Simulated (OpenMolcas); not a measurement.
**Nd³⁺: multiconfigurational calculation**

System: Nd³⁺, among 6 point charges of −1.5 e at 2.79 Å, octahedron (Oh), whose field is part of the energies.
Method: state-averaged CASSCF, active space 3 electrons in the shell 4f, basis ANO-RCC-VDZP, DKH2 scalar Hamiltonian, spin-orbit coupling by RASSI with atomic mean-field integrals (OpenMolcas).

Key numbers:

| quantity | value |
| --- | --- |
| outcome | converged |
| energy of the lowest spin-free term | −9619.85773 hartree |
| energy of the lowest spin-orbit level | −9619.87467 hartree |
| largest spread among components of a term | 0.3 cm⁻¹ |
| hardware | 1 CPU thread, shared host |
| wall time | 26 s |

Notes:

Without dynamic correlation the splittings between terms come out too large, often by 20 to 50 %. To bear in mind: high states of lower spin left out of the spin-orbit mixing; point charges have no covalency; spin-free states above about 49,000 cm⁻¹ are left out of the spin-orbit step.

Input:
```
&GATEWAY
Coord
1

Nd 0.0 0.0 0.0
Basis=ANO-RCC-VDZP
Group=XYZ
NoMove
AngMom=0.0 0.0 0.0
AMFI
XField
3 Angstrom 0
2.790000 0.000000 0.000000 -1.500000
0.000000 2.790000 0.000000 -1.500000
0.000000 0.000000 2.790000 -1.500000
&SEWARD
&RASSCF
FileOrb=start.orb
Symmetry=2
Spin=4
nActEl=3 0 0
Inactive=15 12
Ras2=0 7
CIRoot=35 35 1
SDav=35
CIMx=300
Iter=120 100
PrWF=0.3
OrbListing=Nothing
MaxOrb=0
>>> COPY $Project.JobIph JOB001
&RASSCF
FileOrb=start.orb
Symmetry=2
Spin=2
nActEl=3 0 0
Inactive=15 12
Ras2=0 7
CIRoot=112 112 1
SDav=112
CIMx=300
Iter=120 100
PrWF=0.3
OrbListing=Nothing
MaxOrb=0
CIOnly
>>> COPY $Project.JobIph JOB002
&RASSI
NrOfJobIphs=2 35 89
1 2 3 4 5 6 7 8 9 10 11 12 13 14 15 16 17 18 19 20 21 22 23 24 25 26 27
28 29 30 31 32 33 34 35
1 2 3 4 5 6 7 8 9 10 11 12 13 14 15 16 17 18 19 20 21 22 23 24 25 26 27
28 29 30 31 32 33 34 35 36 37 38 39 40 41 42 43 44 45 46 47 48 49 50 51
52 53 54 55 56 57 58 59 60 61 62 63 64 65 66 67 68 69 70 71 72 73 74 75
76 77 78 79 80 81 82 83 84 85 86 87 88 89
IphNames
JOB001
JOB002
EJob
SpinOrbit
DIPRint=1.0
SOCoupling=1000.0
Subsets=2
Property=9
'ANGMOM' 1 'ANGMOM' 2 'ANGMOM' 3 'MLTPL  1' 1 'MLTPL  1' 2 'MLTPL  1' 3
'AMFI' 1 'AMFI' 2 'AMFI' 3
SOProperty=3
'ANGMOM' 1 'ANGMOM' 2 'ANGMOM' 3
```

The file start.orb holds starting orbitals from an earlier step. A driver script formed the levels outside the program, from RASSI's spin-orbit matrix and the active-space energies, averaged over the components of each term or state.

Launched with:
```bash
OMP_NUM_THREADS=1 MOLCAS_MEM=2252 MOLCAS_PROJECT=a pymolcas a.inp > a.log  # once for each step of the input, in one work folder
```

Log (extracts):
```
--- SEWARD ---
Basis set label: ND.ANO-RCC...7S6P4D2F1G.

      Electronic valence basis set:
      ------------------
      Associated Effective Charge  60.000000 au
      Associated Actual Charge     60.000000 au
      Nuclear Model: Point charge

      Shell  nPrim  nBasis  Cartesian Spherical Contaminant
         s      25       7        X
         p      22       6        X
         d      15       4                 X
         f      11       2                 X
         g       4       1                 X
                  Relativistic Douglas-Kroll-Hess integrals:
                    - DKH order of Hamiltonian: 2
                    - DKH order of Properties : 0
                  Atomic mean-field integrals
--- RASSCF ---
Wave function specifications:
      -----------------------------

      Number of closed shell electrons          54
      Number of electrons in active shells       3
      Max number of holes in RAS1 space          0
      Max nr of electrons in RAS3 space          0
      Number of inactive orbitals               27
      Number of active orbitals                  7
      Number of secondary orbitals              34
      Spin quantum number                      1.5
      State symmetry                             2
Orbital specifications:
      -----------------------

      Symmetry species                           1   2
                                                ag  au
      Frozen orbitals                            0   0
      Inactive orbitals                         15  12
      Active orbitals                            0   7
      RAS1 orbitals                              0   0
      RAS2 orbitals                              0   7
      RAS3 orbitals                              0   0
      Secondary orbitals                        21  13
      Deleted orbitals                           0   0
      Number of basis functions                 36  32
      Number of CSFs                            35
      Number of root(s) required                35
      Iter CI   SX   CI       RASSCF       Energy    max ROT     max BLB   max BLB  Level Ln srch  Step   QN
          iter iter root      energy       change     param      element    value   shift minimum  type update
 Nr of preliminary CI iterations:   1
      Total energies have been shifted. Add                -9000.00 au
        1   1    8    0  -619.70061725    0.00E+00  -8.85E-02   10  23 2 -2.01E-01*  0.16   0.00    SX    NO
        2   1    8    0  -619.77955720   -7.89E-02*  4.46E-02   13  26 1  7.32E-02*  0.44   0.00    SX    NO
        3   1    7    0  -619.78965160   -1.01E-02*  1.18E-02   14  27 1 -2.25E-02*  0.35   0.00    SX    NO
        4   1    7    0  -619.79067276   -1.02E-03*  5.35E-03   10  23 1  8.39E-03*  0.38   0.00    SX    NO
        5   1    7    0  -619.79080974   -1.37E-04*  1.16E-03   12  25 1 -3.01E-03*  0.37   0.75    QN   YES
        6   1    6    0  -619.79082976   -2.00E-05* -2.68E-04   12  22 2  4.12E-04*  0.38   1.03    QN   YES
        7   1    5    0  -619.79083005   -2.91E-07* -1.29E-04   12  22 2  1.00E-04*  0.38   1.09    QN   YES
        8   1    5    0  -619.79083009   -4.15E-08*  3.10E-05   11  21 2 -2.67E-05   0.38   0.87    QN   YES
        9   1    3    0  -619.79083009   -2.99E-09   6.25E-06   12  16 2  1.12E-05   0.38   1.23    QN   YES
      Convergence after  9 iterations
       10   1    3    0  -619.79083009   -3.31E-10   6.25E-06   12  16 2  3.27E-06   0.38   1.23    QN   YES
      Natural orbitals and occupation numbers for root  1
      sym 2:   0.160544   0.000000   0.839456   0.160543   0.160544   0.839457   0.839456
      Natural orbitals and occupation numbers for root  2
      sym 2:   0.517947   0.504584   0.491165   0.000258   0.481920   0.495282   0.508844
      Natural orbitals and occupation numbers for root  3
      sym 2:   0.262768   0.737236   0.750070   0.249926   0.176128   0.508161   0.315711
::    RASSCF root number  1 Total energy:  -9619.85773078
::    RASSCF root number  2 Total energy:  -9619.85772223
::    RASSCF root number  3 Total energy:  -9619.85772223
::    RASSCF root number  4 Total energy:  -9619.85772223
::    RASSCF root number  5 Total energy:  -9619.85771815
::    RASSCF root number  6 Total energy:  -9619.85771815
::    RASSCF root number  7 Total energy:  -9619.85726062
::    RASSCF root number  8 Total energy:  -9619.85726062
::    RASSCF root number  9 Total energy:  -9619.85726062
::    RASSCF root number 10 Total energy:  -9619.85720771
::    RASSCF root number 11 Total energy:  -9619.85720771
::    RASSCF root number 12 Total energy:  -9619.85720771
::    RASSCF root number 13 Total energy:  -9619.85713587
::    RASSCF root number 14 Total energy:  -9619.79107896
::    RASSCF root number 15 Total energy:  -9619.79107896
::    RASSCF root number 16 Total energy:  -9619.79107896
::    RASSCF root number 17 Total energy:  -9619.79084177
::    RASSCF root number 18 Total energy:  -9619.79074153
::    RASSCF root number 19 Total energy:  -9619.79074153
::    RASSCF root number 20 Total energy:  -9619.79074153
::    RASSCF root number 21 Total energy:  -9619.79038770
::    RASSCF root number 22 Total energy:  -9619.75346816
::    RASSCF root number 23 Total energy:  -9619.75346816
::    RASSCF root number 24 Total energy:  -9619.75346816
::    RASSCF root number 25 Total energy:  -9619.75270289
::    RASSCF root number 26 Total energy:  -9619.75270289
::    RASSCF root number 27 Total energy:  -9619.75236350
::    RASSCF root number 28 Total energy:  -9619.75236350
::    RASSCF root number 29 Total energy:  -9619.75236350
::    RASSCF root number 30 Total energy:  -9619.75188736
--- RASSCF ---
Wave function specifications:
      -----------------------------

      Number of closed shell electrons          54
      Number of electrons in active shells       3
      Max number of holes in RAS1 space          0
      Max nr of electrons in RAS3 space          0
      Number of inactive orbitals               27
      Number of active orbitals                  7
      Number of secondary orbitals              34
      Spin quantum number                      0.5
      State symmetry                             2
Orbital specifications:
      -----------------------

      Symmetry species                           1   2
                                                ag  au
      Frozen orbitals                            0   0
      Inactive orbitals                         15  12
      Active orbitals                            0   7
      RAS1 orbitals                              0   0
      RAS2 orbitals                              0   7
      RAS3 orbitals                              0   0
      Secondary orbitals                        21  13
      Deleted orbitals                           0   0
      Number of basis functions                 36  32
      Number of CSFs                           112
      Number of root(s) required               112
      Iter CI   SX   CI       RASSCF       Energy    max ROT     max BLB   max BLB  Level Ln srch  Step   QN
          iter iter root      energy       change     param      element    value   shift minimum  type update
 Nr of preliminary CI iterations:   1
        1   1    0    0 -9619.69007319    0.00E+00   0.00E+00   18  31 2 -6.82E-03*  0.00   0.00    SX    NO
      Natural orbitals and occupation numbers for root  1
      sym 2:   0.398292   0.472596   0.398766   0.429830   0.438334   0.427253   0.434930
      Natural orbitals and occupation numbers for root  2
      sym 2:   0.400828   0.476375   0.441646   0.403417   0.431274   0.425870   0.420589
      Natural orbitals and occupation numbers for root  3
      sym 2:   0.441874   0.427225   0.430341   0.475874   0.421476   0.403083   0.400126
::    RASSCF root number  1 Total energy:  -9619.79205046
::    RASSCF root number  2 Total energy:  -9619.79205046
::    RASSCF root number  3 Total energy:  -9619.79205046
::    RASSCF root number  4 Total energy:  -9619.79196279
::    RASSCF root number  5 Total energy:  -9619.79196279
::    RASSCF root number  6 Total energy:  -9619.79196279
::    RASSCF root number  7 Total energy:  -9619.79170047
::    RASSCF root number  8 Total energy:  -9619.79170047
::    RASSCF root number  9 Total energy:  -9619.79165793
::    RASSCF root number 10 Total energy:  -9619.79165793
::    RASSCF root number 11 Total energy:  -9619.79165793
::    RASSCF root number 12 Total energy:  -9619.77018280
::    RASSCF root number 13 Total energy:  -9619.77018280
::    RASSCF root number 14 Total energy:  -9619.77017454
::    RASSCF root number 15 Total energy:  -9619.77017454
::    RASSCF root number 16 Total energy:  -9619.77017454
::    RASSCF root number 17 Total energy:  -9619.77017137
::    RASSCF root number 18 Total energy:  -9619.77015595
::    RASSCF root number 19 Total energy:  -9619.77015595
::    RASSCF root number 20 Total energy:  -9619.77015595
::    RASSCF root number 21 Total energy:  -9619.75892063
::    RASSCF root number 22 Total energy:  -9619.75892063
::    RASSCF root number 23 Total energy:  -9619.75892063
::    RASSCF root number 24 Total energy:  -9619.75884218
::    RASSCF root number 25 Total energy:  -9619.75884218
::    RASSCF root number 26 Total energy:  -9619.75884218
::    RASSCF root number 27 Total energy:  -9619.75847424
::    RASSCF root number 28 Total energy:  -9619.75827438
::    RASSCF root number 29 Total energy:  -9619.75827438
::    RASSCF root number 30 Total energy:  -9619.75827438
--- RASSI ---
SPIN-FREE ENERGIES:
  (Shifted by EMIN (a.u.) =      -9619.8577307832)

 SF State       Relative EMIN(au)   Rel lowest level(eV)    D:o, cm**(-1)      L_eff

     1             0.0000000000        0.0000000000              0.0000         6.0
     2             0.0000085576        0.0002328649              1.8782         6.0
     3             0.0000085576        0.0002328649              1.8782         6.0
     4             0.0000085576        0.0002328649              1.8782         6.0
     5             0.0000126350        0.0003438172              2.7731         6.0
     6             0.0000126350        0.0003438172              2.7731         6.0
     7             0.0004701672        0.0127939002            103.1898         6.0
     8             0.0004701672        0.0127939002            103.1898         6.0
     9             0.0004701672        0.0127939002            103.1898         6.0
    10             0.0005230779        0.0142336757            114.8023         6.0
    11             0.0005230779        0.0142336757            114.8023         6.0
    12             0.0005230779        0.0142336757            114.8023         6.0
    13             0.0005949110        0.0161883543            130.5679         6.0
    36             0.0656803251        1.7872526940          14415.1651         5.0
    37             0.0656803251        1.7872526940          14415.1651         5.0
    38             0.0656803251        1.7872526940          14415.1651         5.0
    39             0.0657679959        1.7896383382          14434.4066         5.0
    40             0.0657679959        1.7896383382          14434.4066         5.0
    41             0.0657679959        1.7896383382          14434.4066         5.0
    42             0.0660303101        1.7967762726          14491.9780         5.0
    43             0.0660303101        1.7967762726          14491.9780         5.0
    44             0.0660728500        1.7979338413          14501.3144         5.0
    45             0.0660728500        1.7979338413          14501.3144         5.0
    46             0.0660728500        1.7979338413          14501.3144         5.0
    14             0.0666518189        1.8136883892          14628.3834         3.0
    15             0.0666518189        1.8136883892          14628.3834         3.0
    16             0.0666518189        1.8136883892          14628.3834         3.0
    17             0.0668890161        1.8201428525          14680.4421         0.0
    18             0.0669892494        1.8228703401          14702.4408         3.0
    19             0.0669892494        1.8228703401          14702.4408         3.0
    20             0.0669892494        1.8228703401          14702.4408         3.0
    21             0.0673430842        1.8324986742          14780.0986         3.0
    47             0.0875479825        2.3823019661          19214.5612         4.0
    48             0.0875479825        2.3823019661          19214.5612         4.0
    49             0.0875562463        2.3825268366          19216.3749         4.0
    50             0.0875562463        2.3825268366          19216.3749         4.0
    51             0.0875562463        2.3825268366          19216.3749         4.0
    52             0.0875594098        2.3826129182          19217.0692         4.0
    53             0.0875748338        2.3830326292          19220.4544         4.0
    54             0.0875748338        2.3830326292          19220.4544         4.0
Eigenvalues of complex Hamiltonian:
   -----------------------------------
  (Shifted by EMIN (a.u.) =      -9619.8577307832)

 SO State       Relative EMIN(au)   Rel lowest level(eV)    D:o, cm**(-1)     J-value

     1            -0.0169351253        0.0000000000              0.0000         3.6
     2            -0.0169351253        0.0000000000              0.0000         3.6
     3            -0.0168756660        0.0016179688             13.0498         4.1
     4            -0.0168756660        0.0016179688             13.0498         4.1
     5            -0.0168756661        0.0016179683             13.0498         3.0
     6            -0.0168756661        0.0016179683             13.0498         3.0
     7            -0.0165022653        0.0117787221             95.0018         4.0
     8            -0.0165022653        0.0117787221             95.0018         4.0
     9            -0.0165022653        0.0117787217             95.0018         3.2
    10            -0.0165022653        0.0117787217             95.0018         3.2
    11            -0.0078167379        0.2481239621           2001.2547         5.3
    12            -0.0078167379        0.2481239621           2001.2547         5.3
    13            -0.0078167379        0.2481239615           2001.2547         3.3
    14            -0.0078167379        0.2481239615           2001.2547         3.3
    15            -0.0077672296        0.2494711517           2012.1205         4.4
    16            -0.0077672296        0.2494711517           2012.1205         4.4
    17            -0.0075274027        0.2559971748           2064.7565         5.1
    18            -0.0075274027        0.2559971743           2064.7565         3.7
    19            -0.0075274027        0.2559971743           2064.7565         3.7
    20            -0.0075274027        0.2559971748           2064.7565         5.1
    21            -0.0074775515        0.2573536946           2075.6975         4.4
    22            -0.0074775515        0.2573536946           2075.6975         4.4
    23             0.0019771952        0.5146304575           4150.7746         6.3
    24             0.0019771952        0.5146304575           4150.7746         6.3
    25             0.0019771952        0.5146304569           4150.7746         3.9
    26             0.0019771952        0.5146304569           4150.7746         3.9
    27             0.0019980774        0.5151986921           4155.3577         5.2
    28             0.0019980774        0.5151986921           4155.3577         5.2
    29             0.0022520632        0.5221099985           4211.1011         5.2
    30             0.0022520632        0.5221099985           4211.1011         5.2
    31             0.0023035260        0.5235103714           4222.3959         5.1
    32             0.0023035260        0.5235103714           4222.3959         5.1
    33             0.0023035260        0.5235103714           4222.3959         5.4
    34             0.0023035260        0.5235103714           4222.3959         5.4
    35             0.0023661551        0.5252145950           4236.1414         5.2
    36             0.0023661551        0.5252145950           4236.1414         5.2
    37             0.0122423165        0.7939586390           6403.7083         7.2
    38             0.0122423165        0.7939586390           6403.7083         7.2
    39             0.0122423165        0.7939586384           6403.7083         4.6
    40             0.0122423165        0.7939586384           6403.7083         4.6
    41             0.0122452078        0.7940373152           6404.3429         6.0
Weights of the five most important spin-orbit-free states for each spin-orbit state.

 SO State  Total energy (au)           Spin-free states, spin, and weights
 -------------------------------------------------------------------------------------------------------
    1        -0.016935       5 1.5  0.2071    6 1.5  0.2071    2 1.5  0.1406    3 1.5  0.1406    4 1.5  0.1406
    2        -0.016935       5 1.5  0.2071    6 1.5  0.2071    2 1.5  0.1406    3 1.5  0.1406    4 1.5  0.1406
    3        -0.016876       1 1.5  0.1926    3 1.5  0.1857    4 1.5  0.1768    5 1.5  0.0878    6 1.5  0.0878
    4        -0.016876       1 1.5  0.1926    3 1.5  0.1865    4 1.5  0.1758    5 1.5  0.0878    6 1.5  0.0878
    5        -0.016876       2 1.5  0.2411    1 1.5  0.1926    6 1.5  0.0878    5 1.5  0.0878    4 1.5  0.0661
    6        -0.016876       2 1.5  0.2409    1 1.5  0.1926    6 1.5  0.0878    5 1.5  0.0878    4 1.5  0.0671
    7        -0.016502       9 1.5  0.2253   13 1.5  0.1649   10 1.5  0.1475   11 1.5  0.1448   12 1.5  0.1394
    8        -0.016502       9 1.5  0.2253   13 1.5  0.1649   10 1.5  0.1477   11 1.5  0.1448   12 1.5  0.1393
    9        -0.016502       7 1.5  0.1797    8 1.5  0.1720   13 1.5  0.1649   12 1.5  0.1486   11 1.5  0.1431
   10        -0.016502       7 1.5  0.1797    8 1.5  0.1720   13 1.5  0.1649   12 1.5  0.1484   11 1.5  0.1430
   11        -0.007817       4 1.5  0.1913    3 1.5  0.1854    1 1.5  0.1554    5 1.5  0.1148    6 1.5  0.1148
   12        -0.007817       4 1.5  0.1913    3 1.5  0.1854    1 1.5  0.1554    5 1.5  0.1148    6 1.5  0.1148
```

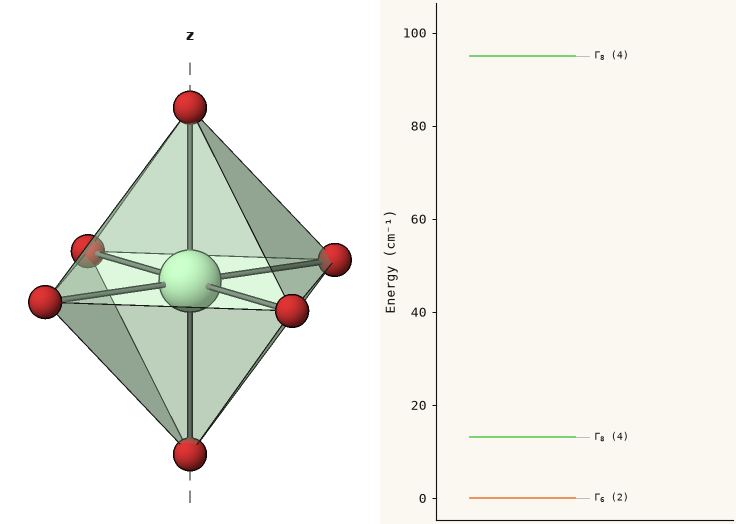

Nd³⁺ (4f³) among 6 point charges of −1.5 e at 2.79 Å, arranged as: octahedron (Oh), with its levels. Labels give the representation in O, Td, D4 or D3 as the site allows (double group for half-integer spin) where it could be assigned and, in brackets, the degeneracy; spin-free states, where drawn, share the zero of the spin-orbit levels. The ground level is Γ₆, a Kramers doublet, 98 % from states of spin multiplicity 4 (of the 112 states of multiplicity 2, 89 enter the spin-orbit step), effective J = 4.50, with |mJ| = 1/2 the largest share (58 %). Its principal g values are 2.68, 2.68 and 2.68, isotropic. The next level lies at 13 cm⁻¹ (Γ₈). The lowest J multiplet spreads over 95 cm⁻¹.
